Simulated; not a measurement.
# BP: thermal expansion from first principles

BP (space group F4̄3m, No. 216); a = 4.548 Å. Computed with PBE phonons from the program in the quasi-harmonic approximation.

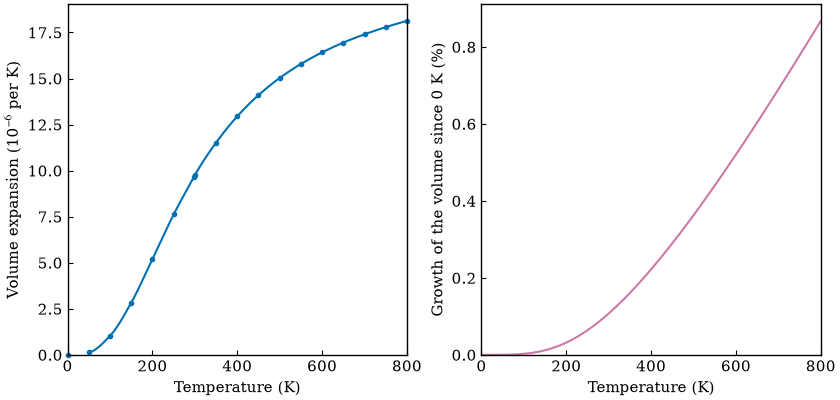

At 300 K the volume grows by 9.8 × 10⁻⁶ per kelvin, which is 3.3 × 10⁻⁶ for a length. From 0 to 800 K the volume grows by 0.87 % in all. The quasi-harmonic approximation behind this lets the phonons depend on the volume and on nothing else, which fails near melting.

Cost of the run (DFPT phonons and thermal expansion, PBE, BP, 2 atoms, k-mesh 12×12×12, cutoff 487.2 eV, q-mesh 4×4×4): 4.5 min of wall time on 4 threads of Arm Neoverse V2, shared host.
